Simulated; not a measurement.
# Single-point calculation of VSe2 (part 1 of 3)

VSe2 (P-3m1, 6 atoms in the cell), computed with DFT PBE+U+D3(BJ), scalar-relativistic, plane waves, PAW, Ueff = 3.25 eV on V d, spin-polarised.

The structure derives from an entry of the Crystallography Open Database. Figures and captions count atoms from 1; the log counts them from 0 in places.

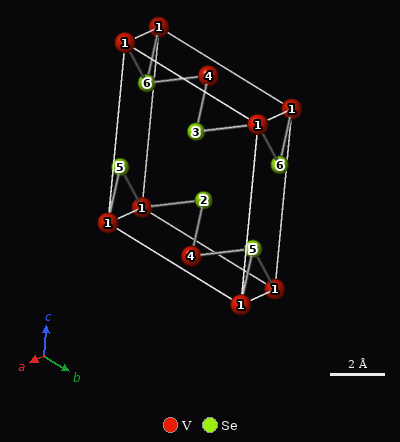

Fig. 1: The input geometry (ball-and-stick view of the reduced cell, seen slightly off an axis; atoms are numbered from 1 in the order of the input).

Input file:
```yaml
crystal:
  lattice:
    - [-1.7443987762, 3.0213873091, 5.8662415495]
    - [1.7443987762, -3.0213873091, 5.8662415495]
    - [1.7443987762, 3.0213873091, -5.8662415495]
  atoms:
    - { symbol: V, position: [0.0, 0.0, 0.0], spin: 1.0 }
    - { symbol: Se, position: [0.4645092931, 0.1311759598, 0.3333333333] }
    - { symbol: Se, position: [0.5354907069, 0.8688240402, 0.6666666667] }
    - { symbol: V, position: [0.5, 0.5, 0.0], spin: 1.0 }
    - { symbol: Se, position: [0.9645092931, 0.6311759598, 0.3333333333] }
    - { symbol: Se, position: [1.0354907069, 1.3688240402, 0.6666666667] }
basis:
  ecutwfc: 420
  ecutrho_ratio: 4
kpoints:
  mp_grid: { grid: [5, 5, 5] }
hamiltonian:
  xc: pbe
  hubbard: { sites: [{ species: V, l: d, u_eff: 3.25 }] }
  dispersion: d3bj
scf:
  occupations: { method: gaussian, width: 0.05 }
output:
  forces: true
  stress: true
  eigenvalues: true
  populations: true
  hubbard: { sites: [{ species: V, l: d }] }
magnetization:
  spin_polarized: true
```

Run on 4 threads of Arm Neoverse V1, 24 GiB of memory available, shared host.

Run as:
```bash
dft run input.yaml --threads 4 --pin off --max-ram 10240MiB --backend cpu --events-out ev --progress --plain --runs-dir out
```

Output:
```
basis.fft_grid_basis auto: the FFT boxes are laid along the combinations [[1, 0, 1], [0, 1, 1], [0, 0, 1]] of the cell's own vectors, 6.043, 3.489 and 6.825 Å long. The dense box has 45×24×48 points. Along the cell's own vectors, as sized, it would have 48×48×48, 2.13 times as many. Of the 8 symmetry operations that the crystal satisfies within crystal.symmetry.tolerance (time reversal apart; of a slab, those that keep its plane) the dense box along the cell's own vectors carries 8, and the one as laid loses 6 of those. basis.fft_grid_basis: typed keeps the cell's own vectors: state it where this run's energies or levels are differenced outside the engine with another run's, or held beside a run that keeps those vectors.
V: projections on atomic orbitals take those of the free atom [Ne] 3s2 3p6 3d3 4s2, of charge +0.00 (hamiltonian.pseudopotentials.projection_atoms); the dataset's partial waves leave at most 5.8e-7 of an orbital's norm unspanned inside its sphere
Se: projections on atomic orbitals take those of the free atom [Ar] 3d10 4s2 4p4, of charge +0.00 (hamiltonian.pseudopotentials.projection_atoms); the dataset's partial waves leave at most 2.3e-6 of an orbital's norm unspanned inside its sphere
Engine: dft, aarch64-unknown-linux-gnu
Pseudopotentials: kind: paw
Pseudopotential: V, paw, valence charge 13, recommended cutoff 420 eV (normal), V.paw
Pseudopotential: Se, paw, valence charge 16, recommended cutoff 420 eV (normal), Se.paw
Functional definition: PBE
  parameter kappa = 0.804
  parameter beta = 0.06672455060314922
  exchange = pbe_x(kappa = kappa, mu = beta*pi^2/3)
  correlation = pbe_c(beta = beta)
Crystal: 6 atoms, lattice volume = 123.672 Å³
Basis set: ecut = 420 eV, 2409 PW (Γ), FFT grids on a1+a3, a2+a3, a3, exchange–correlation on 90×48×96 points (8 copies of the dense FFT grid, shifted against one another)
Bands: 56, of which v1, the nominal top of the filled ones, is band 45 counted from 1 (44 counted from 0)
Symmetry: 8 space group operations
Space group: P-3m1 (ITA 164), of the structure as read, at distance tolerance 5.0e-5 Å
Magnetic group: BNS 164.85 (UNI 1315), of the structure as read, at distance tolerance 5.0e-5 Å
k-points: 39 of 125
Non-local potential: V, projectors of the file, l = 0: 3, l = 1: 2, l = 2: 3, l = 3: 1
Non-local potential: Se, projectors of the file, l = 0: 2, l = 1: 2, l = 2: 3, l = 3: 1
PAW form: soft (Blöchl's): semilocal exchange-correlation on the pseudo side does not see the compensation charge
PAW one-centre angular grid: V, 590 points (default); XC on 64 Gauss nodes
PAW one-centre angular grid: Se, 590 points (default); XC on 64 Gauss nodes
Initial density: superposition of atomic densities (chi_scale 0.1, normalization cell, long waves kept (reshape's long-wave potential 0.05 eV rms))
Starting moments: Σ|m| = 2 μB on 2 of 6 sites
Initial wavefunctions: pseudopotential atomic-orbital guess
Functional: x = pbe(κ = 0.804, μ = 0.2195149727645171), c = pbe(β = 0.06672455060314922)
SCF iter   1: F=—  HF=-27704.058864 eV  |F-HF|=—  |Δ(HF+E_count)|=         —  Δρ=8.88e-2 (↑8.88e-2 ↓3.53e-2)  dr2=4.50e1  dr2_m=1.11e0  M=2.933 μB ∫|m|=4.213 μB  β_m=1.00  ethr=3.10e-3  ⟨swp⟩=6.0  Hψ=14418  notcnv=0  defer=11
preconditioner: auto → Kerker (q_TF=auto, 2.588 Å⁻¹)  [metal: Δε(μ)=0.019 eV  Ē_g=7.229 eV  σ=0.050 eV  W_gap=0.21  n_scr=38 (ndim 8)  ℏωp=19.5 eV  f_vac=0.009  D(μ)=3.18/eV (n_scr^D=22)]
spin=Collinear: Kerker preconditioning applied to the charge; magnetization (m = ρ↑ − ρ↓) channel mixes plain (no charge-response kernel on spin).
SCF iter   2: F=—  HF=-27701.989835 eV  |F-HF|=—  |Δ(HF+E_count)|=    2.07e0  Δρ=3.28e-2 (↑3.28e-2 ↓1.90e-2)  dr2=3.84e0  dr2_m=1.23e-1  M=2.224 μB ∫|m|=4.076 μB  β_m=0.30  ethr=3.10e-3  ⟨swp⟩=3.0  Hψ=7901  notcnv=0  defer=295
SCF iter   3: F=—  HF=-27701.721709 eV  |F-HF|=—  |Δ(HF+E_count)|=   2.68e-1  Δρ=1.61e-2 (↑1.61e-2 ↓1.31e-2)  dr2=3.82e0  dr2_m=2.62e-2  M=2.541 μB ∫|m|=4.590 μB  β_m=1.00  ethr=3.10e-3  ⟨swp⟩=2.1  Hψ=5322  notcnv=0  defer=295
SCF iter   4: F=—  HF=-27701.158067 eV  |F-HF|=—  |Δ(HF+E_count)|=   5.64e-1  Δρ=7.68e-3 (↑7.68e-3 ↓7.10e-3)  dr2=3.62e-1  dr2_m=7.29e-3  M=2.291 μB ∫|m|=4.673 μB  β_m=0.30  ethr=3.10e-3  ⟨swp⟩=2.5  Hψ=6308  notcnv=0  defer=295
SCF iter   5: F=—  HF=-27701.197459 eV  |F-HF|=—  |Δ(HF+E_count)|=   3.94e-2  Δρ=4.49e-3 (↑4.49e-3 ↓4.30e-3)  dr2=1.06e-1  dr2_m=8.02e-3  M=2.400 μB ∫|m|=4.886 μB  β_m=1.00  ethr=4.02e-4  ⟨swp⟩=2.2  Hψ=5407  notcnv=0  defer=286
SCF iter   6: F=—  HF=-27701.238166 eV  |F-HF|=—  |Δ(HF+E_count)|=   4.07e-2  Δρ=2.63e-3 (↑2.63e-3 ↓1.85e-3)  dr2=1.24e-2  dr2_m=2.27e-3  M=2.420 μB ∫|m|=5.042 μB  β_m=1.00  ethr=1.17e-4  ⟨swp⟩=2.5  Hψ=6597  notcnv=0  defer=283
SCF iter   7: F=—  HF=-27701.280461 eV  |F-HF|=—  |Δ(HF+E_count)|=   4.23e-2  Δρ=4.98e-3 (↑4.98e-3 ↓1.29e-3)  dr2=6.37e-2  dr2_m=5.55e-3  M=2.463 μB ∫|m|=5.199 μB  β_m=1.00  ethr=1.37e-5  ⟨swp⟩=2.4  Hψ=7455  notcnv=0  defer=283
SCF iter   8: F=—  HF=-27701.302313 eV  |F-HF|=—  |Δ(HF+E_count)|=   2.19e-2  Δρ=1.25e-3 (↑1.25e-3 ↓5.46e-4)  dr2=9.47e-4  dr2_m=4.38e-4  M=2.460 μB ∫|m|=5.213 μB  β_m=1.00  ethr=1.37e-5  ⟨swp⟩=3.2  Hψ=8338  notcnv=0  defer=283
SCF iter   9: F=—  HF=-27701.326510 eV  |F-HF|=—  |Δ(HF+E_count)|=   2.42e-2  Δρ=1.86e-3 (↑1.86e-3 ↓4.44e-4)  dr2=2.71e-3  dr2_m=8.77e-4  M=2.468 μB ∫|m|=5.263 μB  β_m=1.00  ethr=1.05e-6  ⟨swp⟩=2.1  Hψ=7802  notcnv=0  defer=280
SCF iter  10: F=—  HF=-27701.344286 eV  |F-HF|=—  |Δ(HF+E_count)|=   1.78e-2  Δρ=1.46e-3 (↑1.46e-3 ↓4.64e-4)  dr2=1.17e-3  dr2_m=4.76e-4  M=2.475 μB ∫|m|=5.280 μB  β_m=1.00  ethr=1.05e-6  ⟨swp⟩=2.2  Hψ=7989  notcnv=0  defer=281
SCF iter  11: F=—  HF=-27701.359277 eV  |F-HF|=—  |Δ(HF+E_count)|=   1.50e-2  Δρ=1.41e-3 (↑1.41e-3 ↓3.38e-4)  dr2=9.46e-4  dr2_m=7.52e-4  M=2.502 μB ∫|m|=5.311 μB  β_m=1.00  ethr=1.05e-6  ⟨swp⟩=2.0  Hψ=7761  notcnv=0  defer=283
SCF iter  12: F=—  HF=-27701.373318 eV  |F-HF|=—  |Δ(HF+E_count)|=   1.40e-2  Δρ=1.46e-3 (↑1.46e-3 ↓3.47e-4)  dr2=2.27e-3  dr2_m=8.06e-4  M=2.537 μB ∫|m|=5.336 μB  β_m=1.00  ethr=1.05e-6  ⟨swp⟩=2.6  Hψ=8057  notcnv=0  defer=281
SCF iter  13: F=—  HF=-27701.386847 eV  |F-HF|=—  |Δ(HF+E_count)|=   1.35e-2  Δρ=1.07e-3 (↑8.53e-4 ↓1.07e-3)  dr2=2.53e-3  dr2_m=2.51e-4  M=2.536 μB ∫|m|=5.318 μB  β_m=0.30  ethr=1.05e-6  ⟨swp⟩=2.2  Hψ=8340  notcnv=0  defer=281
SCF iter  14: F=—  HF=-27701.401004 eV  |F-HF|=—  |Δ(HF+E_count)|=   1.42e-2  Δρ=3.09e-3 (↑3.09e-3 ↓5.04e-4)  dr2=1.05e-2  dr2_m=2.60e-3  M=2.602 μB ∫|m|=5.360 μB  β_m=1.00  ethr=1.05e-6  ⟨swp⟩=2.0  Hψ=7927  notcnv=0  defer=283
SCF iter  15: F=—  HF=-27701.414217 eV  |F-HF|=—  |Δ(HF+E_count)|=   1.32e-2  Δρ=3.01e-3 (↑3.01e-3 ↓1.10e-3)  dr2=1.70e-2  dr2_m=1.18e-3  M=2.639 μB ∫|m|=5.372 μB  β_m=0.30  ethr=1.05e-6  ⟨swp⟩=2.2  Hψ=7353  notcnv=0  defer=283
Mixer restart at iter 15: flushing history
spin-set hold released at iteration 15 (site moments' squared step at or under half its running peak, from the soft ceiling on): the magnetisation degrees of freedom join the quasi-Newton model from the next iteration; the mixer history was flushed
SCF iter  16: F=—  HF=-27701.424401 eV  |F-HF|=—  |Δ(HF+E_count)|=   1.02e-2  Δρ=2.55e-3 (↑2.55e-3 ↓5.93e-4)  dr2=3.76e-3  dr2_m=1.16e-3  M=2.606 μB ∫|m|=5.337 μB  β_m=0.57  ethr=1.05e-6  ⟨swp⟩=2.1  Hψ=8287  notcnv=0  defer=285
SCF iter  17: F=—  HF=-27701.441271 eV  |F-HF|=—  |Δ(HF+E_count)|=   1.69e-2  Δρ=2.85e-3 (↑2.85e-3 ↓3.57e-4)  dr2=3.93e-3  dr2_m=1.95e-3  M=2.637 μB ∫|m|=5.333 μB  β_m=0.40  ethr=1.05e-6  ⟨swp⟩=2.1  Hψ=7904  notcnv=0  defer=282
SCF iter  18: F=—  HF=-27701.463271 eV  |F-HF|=—  |Δ(HF+E_count)|=   2.20e-2  Δρ=3.94e-3 (↑3.94e-3 ↓2.94e-4)  dr2=1.20e-2  dr2_m=4.25e-3  M=2.597 μB ∫|m|=5.267 μB  β_m=0.45  ethr=1.05e-6  ⟨swp⟩=2.3  Hψ=8072  notcnv=0  defer=279
SCF iter  19: F=—  HF=-27701.481479 eV  |F-HF|=—  |Δ(HF+E_count)|=   1.82e-2  Δρ=5.15e-3 (↑5.15e-3 ↓7.10e-4)  dr2=3.73e-2  dr2_m=7.55e-3  M=2.570 μB ∫|m|=5.217 μB  β_m=0.95  ethr=1.05e-6  ⟨swp⟩=2.3  Hψ=8101  notcnv=0  defer=272
SCF iter  20: F=—  HF=-27701.464442 eV  |F-HF|=—  |Δ(HF+E_count)|=   1.70e-2  Δρ=2.95e-3 (↑2.95e-3 ↓2.14e-4)  dr2=4.26e-3  dr2_m=2.49e-3  M=2.654 μB ∫|m|=5.271 μB  β_m=0.97  ethr=1.05e-6  ⟨swp⟩=2.2  Hψ=7975  notcnv=0  defer=267
SCF iter  21: F=—  HF=-27701.466121 eV  |F-HF|=—  |Δ(HF+E_count)|=   1.68e-3  Δρ=2.57e-3 (↑2.57e-3 ↓6.79e-4)  dr2=1.06e-2  dr2_m=1.96e-3  M=2.787 μB ∫|m|=5.305 μB  β_m=0.78  ethr=1.05e-6  ⟨swp⟩=2.0  Hψ=7784  notcnv=0  defer=267
SCF iter  22: F=—  HF=-27701.474471 eV  |F-HF|=—  |Δ(HF+E_count)|=   8.35e-3  Δρ=1.25e-3 (↑1.25e-3 ↓2.52e-4)  dr2=1.63e-3  dr2_m=4.46e-4  M=2.821 μB ∫|m|=5.262 μB  β_m=0.99  ethr=1.05e-6  ⟨swp⟩=2.2  Hψ=8384  notcnv=0  defer=276
SCF iter  23: F=—  HF=-27701.481683 eV  |F-HF|=—  |Δ(HF+E_count)|=   7.21e-3  Δρ=1.39e-3 (↑1.39e-3 ↓1.08e-4)  dr2=7.80e-4  dr2_m=5.52e-4  M=2.842 μB ∫|m|=5.217 μB  β_m=1.00  ethr=1.05e-6  ⟨swp⟩=2.2  Hψ=7939  notcnv=0  defer=276
SCF iter  24: F=—  HF=-27701.492661 eV  |F-HF|=—  |Δ(HF+E_count)|=   1.10e-2  Δρ=2.83e-3 (↑2.83e-3 ↓5.41e-4)  dr2=1.25e-2  dr2_m=2.02e-3  M=2.864 μB ∫|m|=5.201 μB  β_m=0.37  ethr=8.66e-7  ⟨swp⟩=2.2  Hψ=8099  notcnv=0  defer=277  recentre
SCF iter  25: F=—  HF=-27701.485073 eV  |F-HF|=—  |Δ(HF+E_count)|=   7.59e-3  Δρ=1.65e-3 (↑1.65e-3 ↓3.75e-4)  dr2=3.09e-3  dr2_m=8.27e-4  M=2.810 μB ∫|m|=5.204 μB  β_m=1.00  ethr=8.66e-7  ⟨swp⟩=2.0  Hψ=7821  notcnv=0  defer=277
SCF iter  26: F=—  HF=-27701.491017 eV  |F-HF|=—  |Δ(HF+E_count)|=   5.94e-3  Δρ=2.61e-3 (↑2.61e-3 ↓6.14e-4)  dr2=1.26e-2  dr2_m=1.89e-3  M=2.815 μB ∫|m|=5.192 μB  β_m=1.00  ethr=8.66e-7  ⟨swp⟩=2.0  Hψ=7813  notcnv=0  defer=277  recentre
SCF iter  27: F=—  HF=-27701.496013 eV  |F-HF|=—  |Δ(HF+E_count)|=   5.00e-3  Δρ=2.29e-3 (↑2.29e-3 ↓4.69e-4)  dr2=6.62e-3  dr2_m=1.58e-3  M=2.805 μB ∫|m|=5.167 μB  β_m=1.00  ethr=8.66e-7  ⟨swp⟩=2.0  Hψ=7490  notcnv=0  defer=277
SCF iter  28: F=—  HF=-27701.494640 eV  |F-HF|=—  |Δ(HF+E_count)|=   1.37e-3  Δρ=2.49e-3 (↑2.49e-3 ↓5.18e-4)  dr2=9.25e-3  dr2_m=1.80e-3  M=2.816 μB ∫|m|=5.183 μB  β_m=0.25  ethr=8.66e-7  ⟨swp⟩=1.7  Hψ=5406  notcnv=0  defer=275
SCF iter  29: F=—  HF=-27701.499619 eV  |F-HF|=—  |Δ(HF+E_count)|=   4.98e-3  Δρ=1.69e-3 (↑1.69e-3 ↓2.52e-4)  dr2=2.23e-3  dr2_m=7.79e-4  M=2.808 μB ∫|m|=5.179 μB  β_m=0.61  ethr=8.66e-7  ⟨swp⟩=2.2  Hψ=8206  notcnv=0  defer=275
SCF iter  30: F=—  HF=-27701.485395 eV  |F-HF|=—  |Δ(HF+E_count)|=   1.42e-2  Δρ=1.45e-3 (↑1.45e-3 ↓1.41e-4)  dr2=9.86e-4  dr2_m=6.21e-4  M=2.816 μB ∫|m|=5.211 μB  β_m=1.00  ethr=8.66e-7  ⟨swp⟩=2.2  Hψ=7951  notcnv=0  defer=276
SCF iter  31: F=—  HF=-27701.482760 eV  |F-HF|=—  |Δ(HF+E_count)|=   2.64e-3  Δρ=1.50e-3 (↑1.50e-3 ↓2.30e-4)  dr2=2.52e-3  dr2_m=6.09e-4  M=2.832 μB ∫|m|=5.223 μB  β_m=1.00  ethr=8.66e-7  ⟨swp⟩=2.4  Hψ=7997  notcnv=0  defer=276
SCF iter  32: F=—  HF=-27701.479764 eV  |F-HF|=—  |Δ(HF+E_count)|=   3.00e-3  Δρ=1.14e-3 (↑1.14e-3 ↓1.03e-4)  dr2=6.51e-4  dr2_m=3.62e-4  M=2.836 μB ∫|m|=5.234 μB  β_m=0.36  ethr=8.66e-7  ⟨swp⟩=2.0  Hψ=7497  notcnv=0  defer=276
SCF iter  33: F=—  HF=-27701.475683 eV  |F-HF|=—  |Δ(HF+E_count)|=   4.08e-3  Δρ=9.73e-4 (↑9.73e-4 ↓1.59e-4)  dr2=5.75e-4  dr2_m=2.63e-4  M=2.812 μB ∫|m|=5.230 μB  β_m=0.62  ethr=7.23e-7  ⟨swp⟩=2.0  Hψ=7632  notcnv=0  defer=279
SCF iter  34: F=—  HF=-27701.472717 eV  |F-HF|=—  |Δ(HF+E_count)|=   2.97e-3  Δρ=6.46e-4 (↑6.46e-4 ↓1.46e-4)  dr2=2.74e-4  dr2_m=1.26e-4  M=2.785 μB ∫|m|=5.212 μB  β_m=1.00  ethr=6.39e-7  ⟨swp⟩=2.2  Hψ=7881  notcnv=0  defer=280
SCF iter  35: F=—  HF=-27701.474082 eV  |F-HF|=—  |Δ(HF+E_count)|=   1.36e-3  Δρ=1.07e-3 (↑1.07e-3 ↓1.29e-4)  dr2=1.32e-3  dr2_m=3.33e-4  M=2.778 μB ∫|m|=5.188 μB  β_m=1.00  ethr=3.04e-7  ⟨swp⟩=2.3  Hψ=8264  notcnv=0  defer=277  recentre
SCF iter  36: F=—  HF=-27701.473951 eV  |F-HF|=—  |Δ(HF+E_count)|=   1.31e-4  Δρ=6.19e-4 (↑6.19e-4 ↓8.51e-5)  dr2=2.35e-4  dr2_m=1.11e-4  M=2.771 μB ∫|m|=5.184 μB  β_m=1.00  ethr=3.04e-7  ⟨swp⟩=2.3  Hψ=7926  notcnv=0  defer=277
SCF iter  37: F=—  HF=-27701.473536 eV  |F-HF|=—  |Δ(HF+E_count)|=   4.15e-4  Δρ=7.35e-4 (↑7.35e-4 ↓4.93e-5)  dr2=2.13e-4  dr2_m=1.56e-4  M=2.798 μB ∫|m|=5.201 μB  β_m=0.58  ethr=2.61e-7  ⟨swp⟩=2.0  Hψ=7737  notcnv=0  defer=277
SCF iter  38: F=—  HF=-27701.473221 eV  |F-HF|=—  |Δ(HF+E_count)|=   3.14e-4  Δρ=7.92e-4 (↑7.92e-4 ↓1.34e-4)  dr2=6.49e-4  dr2_m=1.99e-4  M=2.767 μB ∫|m|=5.185 μB  β_m=1.00  ethr=2.37e-7  ⟨swp⟩=2.3  Hψ=7686  notcnv=0  defer=277
SCF iter  39: F=—  HF=-27701.475013 eV  |F-HF|=—  |Δ(HF+E_count)|=   1.79e-3  Δρ=1.20e-3 (↑1.20e-3 ↓1.05e-4)  dr2=1.65e-3  dr2_m=4.16e-4  M=2.794 μB ∫|m|=5.197 μB  β_m=0.34  ethr=2.37e-7  ⟨swp⟩=2.1  Hψ=7706  notcnv=0  defer=277  recentre
SCF iter  40: F=—  HF=-27701.473612 eV  |F-HF|=—  |Δ(HF+E_count)|=   1.40e-3  Δρ=4.63e-4 (↑4.63e-4 ↓8.60e-5)  dr2=8.18e-5  dr2_m=6.63e-5  M=2.748 μB ∫|m|=5.166 μB  β_m=1.00  ethr=2.37e-7  ⟨swp⟩=2.5  Hψ=8041  notcnv=0  defer=278
SCF iter  41: F=—  HF=-27701.473749 eV  |F-HF|=—  |Δ(HF+E_count)|=   1.37e-4  Δρ=5.87e-4 (↑5.87e-4 ↓1.43e-4)  dr2=2.87e-4  dr2_m=1.06e-4  M=2.758 μB ∫|m|=5.168 μB  β_m=1.00  ethr=9.09e-8  ⟨swp⟩=2.0  Hψ=7430  notcnv=0  defer=298
SCF iter  42: F=—  HF=-27701.473512 eV  |F-HF|=—  |Δ(HF+E_count)|=   2.37e-4  Δρ=5.40e-4 (↑5.40e-4 ↓1.41e-4)  dr2=3.17e-4  dr2_m=8.71e-5  M=2.756 μB ∫|m|=5.170 μB  β_m=0.44  ethr=9.09e-8  ⟨swp⟩=1.9  Hψ=5335  notcnv=0  defer=298
SCF iter  43: F=—  HF=-27701.472984 eV  |F-HF|=—  |Δ(HF+E_count)|=   5.27e-4  Δρ=1.95e-4 (↑1.95e-4 ↓7.91e-5)  dr2=3.62e-5  dr2_m=1.54e-5  M=2.735 μB ∫|m|=5.172 μB  β_m=0.98  ethr=9.09e-8  ⟨swp⟩=2.0  Hψ=7573  notcnv=0  defer=298
SCF iter  44: F=—  HF=-27701.472926 eV  |F-HF|=—  |Δ(HF+E_count)|=   5.79e-5  Δρ=1.99e-4 (↑1.99e-4 ↓3.03e-5)  dr2=1.50e-5  dr2_m=1.18e-5  M=2.745 μB ∫|m|=5.182 μB  β_m=1.00  ethr=4.02e-8  ⟨swp⟩=2.4  Hψ=7724  notcnv=0  defer=296
SCF iter  45: F=—  HF=-27701.472853 eV  |F-HF|=—  |Δ(HF+E_count)|=   7.31e-5  Δρ=8.83e-5 (↑8.83e-5 ↓9.88e-6)  dr2=2.86e-6  dr2_m=2.28e-6  M=2.739 μB ∫|m|=5.176 μB  β_m=1.00  ethr=1.67e-8  ⟨swp⟩=2.1  Hψ=7702  notcnv=0  defer=293
SCF iter  46: F=—  HF=-27701.472836 eV  |F-HF|=—  |Δ(HF+E_count)|=   1.68e-5  Δρ=3.12e-5 (↑3.12e-5 ↓4.47e-6)  dr2=2.10e-6  dr2_m=2.60e-7  M=2.733 μB ∫|m|=5.172 μB  β_m=0.91  ethr=3.17e-9  ⟨swp⟩=2.3  Hψ=7666  notcnv=0  defer=293
SCF iter  47: F=-27701.472836 eV  HF=-27701.472836 eV  |F-HF|=7.39e-8  |Δ(HF+E_count)|=   1.57e-7  Δρ=5.84e-6 (↑5.84e-6 ↓9.84e-7)  dr2=9.43e-8  dr2_m=8.58e-9  M=2.734 μB ∫|m|=5.172 μB  ethr=1.11e-10  ⟨swp⟩=9.5  Hψ=16914  notcnv=0
SCF 1 converged in 47 iterations: F = -27701.472836 eV  dr2 = 9.43e-8
  greatest PAW one-centre occupation: 1.000 electrons in one spin orbital (limit 2), on the Se atom at site 5 (counted from 0), in its partial waves of l = 2
Following the negative reading down, search 1: the free energy F (with its fill's electron-count term) along its direction. At the converged state itself: F - F(close) = -3.165e-10 eV
  point 1 (+, 4.0e-4 eV away): F - F(close) = -3.493e-4 eV
  point 2 (+, 1.6e-3 eV away): F - F(close) = -1.403e-3 eV
  point 3 (+, 6.4e-3 eV away): F - F(close) = -5.527e-3 eV
  point 4 (+, 2.6e-2 eV away): F - F(close) = -2.072e-2 eV
  point 5 (+, 1.0e-1 eV away): F - F(close) = -6.273e-2 eV
  point 6 (+, 4.1e-1 eV away): F - F(close) = -6.003e-2 eV
  point 7 (-, 6.4e-3 eV away): F - F(close) = -4.701e-3 eV
  point 8 (-, 2.6e-2 eV away): F - F(close) = -1.487e-2 eV
  point 9 (-, 1.0e-1 eV away): F - F(close) = -3.555e-2 eV
  point 10 (-, 4.1e-1 eV away): F - F(close) = +3.066e-2 eV
Initial density: handed on by an earlier stage of this run
Starting moments: Σ|m| = 2 μB on 2 of 6 sites; this step starts from the density that it was given
Initial wavefunctions: those handed on with the density
iter 1 solved again at ethr=7.40e-6 eV; its pass at ethr=3.10e-3 eV (dr2=6.66e-3 eV) is discarded
```

Timing: the PBE+U+D3(BJ) single point behind this (6 atoms in its input) took 2.9 min (wall time) on 4 threads of Arm Neoverse V1. The machine was shared, and the program was a development build.
